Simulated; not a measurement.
# How NbC (Niobocarbide, Fm-3m) expands on warming, part 2 of 2

How much does NbC (Niobocarbide) expand with temperature?

DFT PBEsol, scalar-relativistic, plane waves, PAW; PAW set soft_1.

So far. Step 2 (Probe on a coarse mesh): The start is under -4.0 GPa at this level and looks like a metal on this mesh. Step 4 (Relaxing to small residual forces and stress): The residual pressure is 0.0072 GPa, small enough for phonons. The relaxed cell has a = 4.450 Å (conventional setting).

## 5. Phonons on strained cells

The study relaxes the crystal at several strains, solves the phonons on some of them and minimises the free energy at each temperature (static energy, vibrations, the electrons in a metal, and PV under a set pressure); the q-mesh sets how far the force constants reach.

The input, input.yaml:

```yaml
crystal:
  lattice:
    - [0.0, 2.2248820324, 2.2248820324]
    - [2.2248820324, 0.0, 2.2248820324]
    - [2.2248820324, 2.2248820324, 0.0]
  atoms:
    - { symbol: Nb, position: [0.0, 0.0, 0.0] }
    - { symbol: C, position: [0.5, 0.5, 0.5] }
kpoints:
  mp_grid: { grid: [16, 16, 16] }
hamiltonian:
  xc: pbesol
  pseudopotentials: { kind: paw, paw: { folder: soft_1 }, xc_functional: pbe }
scf:
  occupations: { method: methfessel_paxton, width: 0.2 }
  lower_state_search: "off"
output:
  eigenvalues: true
phonons:
  method: dfpt
  qmesh: [4, 4, 4]
  temperatures: { t_max: 1200.0, t_step: 50 }
  thermal_expansion: {}
```

Launch:

```
> dft run input.yaml --threads 8 --pin off --max-ram 16384MiB --backend cpu --events-out ev --progress --plain --runs-dir out
```

Numbers of over 12 decimals in the logs are rounded to 6 here.

The log of the run:

```text
[...]
Crystal: 2 atoms, lattice volume = 22.027 Å³
Basis set: ecut = 487.2 eV, 537 PW (Γ), exchange–correlation on 48×48×48 points (8 copies of the dense FFT grid, shifted against one another)
Bands: 13, of which v1, the nominal top of the filled ones, is band 9 counted from 1 (8 counted from 0)
Symmetry: 48 space group operations
[...]
k-points: 145 of 4096
[...]
SCF iter   1: F=—  HF=-4745.564690 eV  |F-HF|=—  |Δ(HF+E_count)|=         —  Δρ=1.61e-1  dr2=8.32e0  ethr=3.10e-3  ⟨swp⟩=5.0  Hψ=9014  notcnv=0
[...]
SCF iter   9: F=-4743.418199 eV  HF=-4743.418199 eV  |F-HF|=1.82e-12  |Δ(HF+E_count)|=  4.18e-11  S|Δr|=    0.00e0  Δρ=7.62e-8  dr2=6.82e-13  ethr=1.00e-12  ⟨swp⟩=9.4  Hψ=11380  notcnv=0
SCF 1 converged in 9 iterations: F = -4743.418199 eV  dr2 = 6.82e-13
[...]
relax step   1: F+E_penalty+E_count = -4743.41819946 eV  Δ(F+E_penalty+E_count) = +0.000e0 eV  max|allowed force component| = 3.188e-30 eV/Å  Δτ_max = 0.0000 Å  (9 SCF iters, accepted)
SCF converged after 9 iterations
[...]
Free energy (F): -4743.418199 eV
[...]
Internal energy: -4743.418065 eV  (E = F + TS)
E sigma→0 (E₀):  -4743.418166 eV
Entropy (-TS):   -0.000134 eV (-0.067 meV/atom)
Fermi energy:    18.956814 eV
[...]
--- Stress (GPa, compression-positive) ---
       -0.008009      -0.000000       0.000000
       -0.000000      -0.008009      -0.000000
        0.000000       0.000000      -0.008009
  P = ⅓ Tr σ = -0.0080 GPa (-0.080 kbar)
--- Band table (eV; the first three rows and the last of 145) ---
  k-point 0: bands = [... 5 lower, 17.6165, 17.6165, 17.6165, 18.7617, 18.7617, 18.7617, 19.3332, 19.3332, ... 4 higher]
  k-point 1: bands = [... 5 lower, 17.1550, 17.4554, 17.4554, 18.1582, 18.1582, 19.0270, 20.2983, 20.2983, ... 4 higher]
  k-point 2: bands = [... 5 lower, 16.2644, 16.6670, 16.6670, 18.2257, 18.2257, 19.4049, 21.6097, 21.6097, ... 4 higher]
  k-point 144: bands = [... 5 lower, 14.2763, 14.5435, 14.5435, 20.5402, 20.5402, 22.3040, 24.2756, 24.5432, ... 4 higher]
── thermal expansion: 3 new cells, 3 in all ──
thermal expansion: relaxation of cell 2
thermal expansion: relaxation of cell 3
── thermal expansion: 2 new cells, 5 in all ──
thermal expansion: relaxation of cell 4
thermal expansion: electrons of cell 4
thermal expansion: phonons of cell 4
thermal expansion: relaxation of cell 5
thermal expansion: electrons of cell 1
thermal expansion: electrons of cell 2
thermal expansion: electrons of cell 3
thermal expansion: electrons of cell 5
thermal expansion: phonons of cell 5
── thermal expansion: 5 new cells, 10 in all ──
thermal expansion: relaxation of cell 6
thermal expansion: relaxation of cell 7
thermal expansion: relaxation of cell 8
thermal expansion: relaxation of cell 9
thermal expansion: relaxation of cell 10
thermal expansion: electrons of cell 6
thermal expansion: electrons of cell 7
thermal expansion: electrons of cell 8
thermal expansion: electrons of cell 9
thermal expansion: electrons of cell 10
thermal expansion: phonons of cell 6
thermal expansion: phonons of cell 7
--- Relaxed structure (1 steps of the walk, 1 accepted, 0 SCFs on fresh bases) ---
  F+E_penalty+E_count = -4743.41819946 eV   max|allowed force component| = 3.188e-30 eV/Å
  atoms:
    - { symbol: Nb, position: [0.0, 0.0, 0.0] }
    - { symbol: C, position: [0.5, 0.5, 0.5] }
--- Thermal expansion: 10 cells in 3 rounds, 0 GPa ---
  no lower state was looked for at cell 4: scf.lower_state_search: off
  without vibrations: a 3.14643, b 3.14643, c 3.14643 Å, V 22.0262 Å³, B 320.31 GPa
  at 0 K: a 3.15233, b 3.15233, c 3.15233 Å, V 22.1504 Å³, B 314.37 GPa
  zero-point expansion: a +0.188, b +0.188, c +0.188, V +0.564 %
      T/K        a/Å        b/Å        c/Å       V/Å³ | expansion of a, b, c, V (1e-6/K)   | that of V in the mean from 25 °C | C_P, C_V (J/mol K of the cell) | B_T, B_S (GPa)
     0.00    3.15233    3.15233    3.15233    22.1504 |    0.00    0.00    0.00    0.00 |   10.13 |     0.000     0.000 |   314.37   314.37
   150.00    3.15315    3.15315    3.15315    22.1677 |    3.82    3.82    3.82   11.47 |   15.14 |    22.602    22.520 |   312.04   313.18
   298.15    3.15551    3.15551    3.15551    22.2175 |    6.01    6.01    6.01   18.03 |       - |    37.755    37.358 |   306.82   310.09
   400.00    3.15758    3.15758    3.15758    22.2612 |    6.80    6.80    6.80   20.40 |   19.32 |    43.020    42.345 |   302.66   307.48
   550.00    3.16099    3.16099    3.16099    22.3333 |    7.51    7.51    7.51   22.54 |   20.70 |    47.256    46.143 |   296.10   303.24
   700.00    3.16468    3.16468    3.16468    22.4116 |    8.02    8.02    8.02   24.05 |   21.74 |    49.704    48.124 |   289.16   298.66
   850.00    3.16859    3.16859    3.16859    22.4948 |    8.45    8.45    8.45   25.34 |   22.62 |    51.419    49.334 |   281.88   293.80
  1000.00    3.17270    3.17270    3.17270    22.5826 |    8.86    8.86    8.86   26.59 |   23.41 |    52.810    50.174 |   274.27   288.68
  1150.00    3.17703    3.17703    3.17703    22.6750 |    9.29    9.29    9.29   27.86 |   24.17 |    54.065    50.818 |   266.30   283.31
  1200.00    3.17851    3.17851    3.17851    22.7068 |    9.44    9.44    9.44   28.31 |   24.42 |    54.470    51.005 |   263.56   281.46
  the static fit leaves 0.001 meV an atom of the energies and, of the stresses, 0.000 GPa of each cell's largest along a strain (root mean squares over the cells), whose Pulay part it has at -0.008 GPa
  vibrations' free energy: its fit passes through its cells
  the electrons' free energy at temperature is in it; its fit leaves 0.0001 meV an atom at the most
  free energies summed between the sampled wave vectors
  estimated error of the fitted expansion in any direction: up to 0.017e-6/K, at 1200 K, with few degrees of freedom (an estimate, not a bound: it was exceeded on models of known expansion)
  by sums over the sampled wave vectors an expansion of the volume parts by up to 1.10e-6/K
  by a static energy of one degree less an expansion of the volume parts by up to 0.02e-6/K
```

Run time: 14 min. Hardware: 8 threads of Arm Neoverse V1, shared host; peak memory 3.7 GiB; 1.7 h of CPU time.

Numbers from this step:

| Item | Value |
| --- | --- |
| pressure | -0.008009 GPa |
| volume expansion coefficient at 298 K | 18.03 1e-6/K |
| C_P at 298 K | 18.88 J/mol-atom/K |
| entropy at 298 K | 17.96 J/mol-atom/K |
| isothermal bulk modulus at 298 K | 306.8 GPa |
| Grüneisen parameter at 298 K | 1.981 |
| volume at 298 K | 11.11 Å³/atom |
| principal linear expansion coefficients at 298 K | 6.009, 6.009, 6.009 1e-6/K |

Strained cells of the study; zero-point energy where phonons were solved; the pressures are stresses at a fixed cutoff and can carry an offset from the finite basis. Expansion cells, by row:

```
cell  |a| (Å)  |b| (Å)  |c| (Å)  V (Å³/atom)  E - E_lowest (meV/atom)  pressure, compression positive (GPa)  gap (eV)  zero-point energy (meV/atom)
   1    3.146    3.146    3.146        11.01                        0                                -0.017         -                             -
   2    3.172    3.172    3.172        11.28                    6.195                                -7.297         -                             -
   3    3.121    3.121    3.121        10.75                    6.389                                 8.033         -                             -
   4    3.147    3.147    3.147        11.02                        0                                -0.076         -                         71.95
   5    3.162    3.162    3.162        11.18                    2.506                                -4.716         -                         70.11
   6    3.175    3.175    3.175        11.31                    7.683                                -8.086         -                         68.69
   7    3.189    3.189    3.189        11.46                    17.03                                -11.76         -                         67.06
   8    3.115    3.115    3.115        10.69                    9.935                                 10.12         -                             -
   9    3.131    3.131    3.131        10.85                    2.422                                 4.865         -                             -
  10     3.21     3.21     3.21        11.69                    37.62                                -16.88         -                             -
```

Quasi-harmonic; a, b, c are the run's own cell vectors. Expansion, by row:

```csv
T (K),a (Å),b (Å),c (Å),alpha (deg),beta (deg),gamma (deg),cell volume (Å³/cell),alpha_a (1e-6/K),alpha_b (1e-6/K),alpha_c (1e-6/K),alpha_V (1e-6/K),C_P (J/mol-atom/K),C_V (J/mol-atom/K),S (J/mol-atom/K),B_T (GPa),B_S (GPa),Grueneisen,extrapolation,fit error (1e-6/K)
0,3.152,3.152,3.152,60,60,60,22.15,0,0,0,0,0,0,0,314.4,314.4,-,0,0
50,3.152,3.152,3.152,60,60,60,22.15,0.77,0.77,0.77,2.3,2.076,2.075,0.607,314.2,314.3,2.328,0,0
100,3.153,3.153,3.153,60,60,60,22.16,2.63,2.63,2.63,7.89,7.471,7.458,3.804,313.4,313.9,2.212,0,0
150,3.153,3.153,3.153,60,60,60,22.17,3.82,3.82,3.82,11.47,11.3,11.26,7.587,312,313.2,2.122,0,0
200,3.154,3.154,3.154,60,60,60,22.18,4.75,4.75,4.75,14.24,14.47,14.39,11.29,310.4,312.3,2.052,0,0
250,3.155,3.155,3.155,60,60,60,22.2,5.47,5.47,5.47,16.41,17.01,16.87,14.8,308.7,311.2,2.007,0,0
298.1,3.156,3.156,3.156,60,60,60,22.22,6.01,6.01,6.01,18.03,18.88,18.68,17.96,306.8,310.1,1.981,0,0
300,3.156,3.156,3.156,60,60,60,22.22,6.03,6.03,6.03,18.08,18.94,18.74,18.08,306.8,310,1.98,0,0
350,3.157,3.157,3.157,60,60,60,22.24,6.46,6.46,6.46,19.37,20.4,20.13,21.11,304.7,308.8,1.964,0,0.01
400,3.158,3.158,3.158,60,60,60,22.26,6.8,6.8,6.8,20.4,21.51,21.17,23.91,302.7,307.5,1.954,0,0.01
450,3.159,3.159,3.159,60,60,60,22.28,7.08,7.08,7.08,21.23,22.38,21.97,26.5,300.5,306.1,1.949,0,0.01
500,3.16,3.16,3.16,60,60,60,22.31,7.31,7.31,7.31,21.93,23.07,22.58,28.89,298.3,304.7,1.946,0,0.01
550,3.161,3.161,3.161,60,60,60,22.33,7.51,7.51,7.51,22.54,23.63,23.07,31.12,296.1,303.2,1.945,0,0.01
600,3.162,3.162,3.162,60,60,60,22.36,7.7,7.7,7.7,23.09,24.1,23.47,33.2,293.8,301.8,1.946,0,0.01
650,3.163,3.163,3.163,60,60,60,22.38,7.86,7.86,7.86,23.58,24.5,23.79,35.14,291.5,300.2,1.948,0,0.01
700,3.165,3.165,3.165,60,60,60,22.41,8.02,8.02,8.02,24.05,24.85,24.06,36.97,289.2,298.7,1.95,0,0.01
750,3.166,3.166,3.166,60,60,60,22.44,8.16,8.16,8.16,24.49,25.16,24.29,38.7,286.8,297.1,1.954,0,0.01
800,3.167,3.167,3.167,60,60,60,22.47,8.31,8.31,8.31,24.92,25.45,24.49,40.33,284.4,295.4,1.957,0,0.01
850,3.169,3.169,3.169,60,60,60,22.49,8.45,8.45,8.45,25.34,25.71,24.67,41.88,281.9,293.8,1.962,0,0.01
900,3.17,3.17,3.17,60,60,60,22.52,8.59,8.59,8.59,25.76,25.95,24.82,43.36,279.4,292.1,1.966,0,0.01
950,3.171,3.171,3.171,60,60,60,22.55,8.72,8.72,8.72,26.17,26.18,24.96,44.77,276.8,290.4,1.971,0,0.01
1000,3.173,3.173,3.173,60,60,60,22.58,8.86,8.86,8.86,26.59,26.41,25.09,46.12,274.3,288.7,1.976,0,0.01
1050,3.174,3.174,3.174,60,60,60,22.61,9,9,9,27.01,26.62,25.2,47.41,271.6,286.9,1.982,0,0.01
1100,3.176,3.176,3.176,60,60,60,22.64,9.14,9.14,9.14,27.43,26.83,25.31,48.65,269,285.1,1.988,0,0.01
1150,3.177,3.177,3.177,60,60,60,22.68,9.29,9.29,9.29,27.86,27.03,25.41,49.85,266.3,283.3,1.994,0,0.01
1200,3.179,3.179,3.179,60,60,60,22.71,9.44,9.44,9.44,28.31,27.23,25.5,51,263.6,281.5,2,0,0.02
```

The expansion coefficient by temperature; values in 1e-6/K:

| temperature (K) | volume | principal 1 |
| --- | --- | --- |
| 0 | 0 | 0 |
| 50 | 2.3 | 0.77 |
| 150 | 11.5 | 3.82 |
| 200 | 14.2 | 4.75 |
| 298 | 18.0 | 6.01 |
| 300 | 18.1 | 6.03 |
| 400 | 20.4 | 6.8 |
| 450 | 21.2 | 7.08 |
| 550 | 22.5 | 7.51 |
| 600 | 23.1 | 7.7 |
| 700 | 24.1 | 8.02 |
| 750 | 24.5 | 8.16 |
| 850 | 25.3 | 8.45 |
| 900 | 25.8 | 8.59 |
| 1000 | 26.6 | 8.86 |
| 1050 | 27.0 | 9 |
| 1150 | 27.9 | 9.29 |
| 1200 | 28.3 | 9.44 |

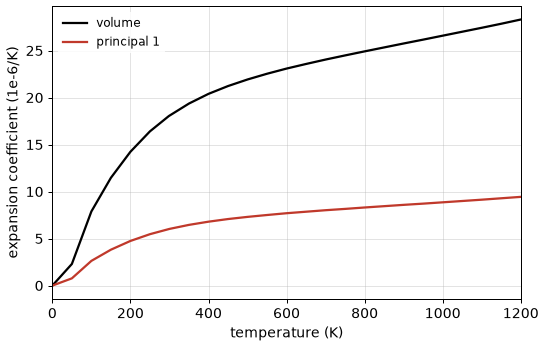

Expansion coefficient, plotted against temperature.

At 298 K the volume expansion is 18.0 × 10⁻⁶/K and B_T is 307 GPa. The program raised the cutoff to 487.2 eV by itself: with no cutoff typed, the study takes about 1.16 times the default for its relaxations and scales it with the volume for the phonons.

## 6. Outcome

| Quantity | Value |
| --- | --- |
| settings of these figures | PBEsol, 487.2 eV, k 16×16×16, q 4×4×4 |
| volume expansion coefficient at 298 K | 18.03 1e-6/K |
| C_P at 298 K | 18.88 J/mol-atom/K |
| entropy at 298 K | 17.96 J/mol-atom/K |
| isothermal bulk modulus at 298 K | 306.8 GPa |
| Grüneisen parameter at 298 K | 1.981 |
| volume at 298 K | 11.11 Å³/atom |
| principal linear expansion coefficients at 298 K | 6.009, 6.009, 6.009 1e-6/K |

What this shows: Near room temperature NbC (Niobocarbide) expands by 18.0 × 10⁻⁶/K in volume by PBEsol, with C_P = 18.9 J/(mol K) per mole of atoms and B_T = 307 GPa. C_P at room temperature is 76 % of the classical 3R an atom, so the stiffest modes are still partly frozen out. In this metal the study includes the electrons' free energy, which adds a term that grows with temperature, so the heat capacities need not level off at 3R. The PAW files were made for PBE and are used here under another functional, for which the program regenerates the frozen cores.

[Logs are printed without paths, hosts, clocks, repeated set-up lines and the standing remarks that a program may print on its own settings, such as how far it seeks lower states.]

[Hosts, paths, dates, database ids (printed as entryN), source tags and the programs' standing remarks are cut or masked in the printed files.]

[A step with changed settings may run another functional than the one named; its input shows which.]
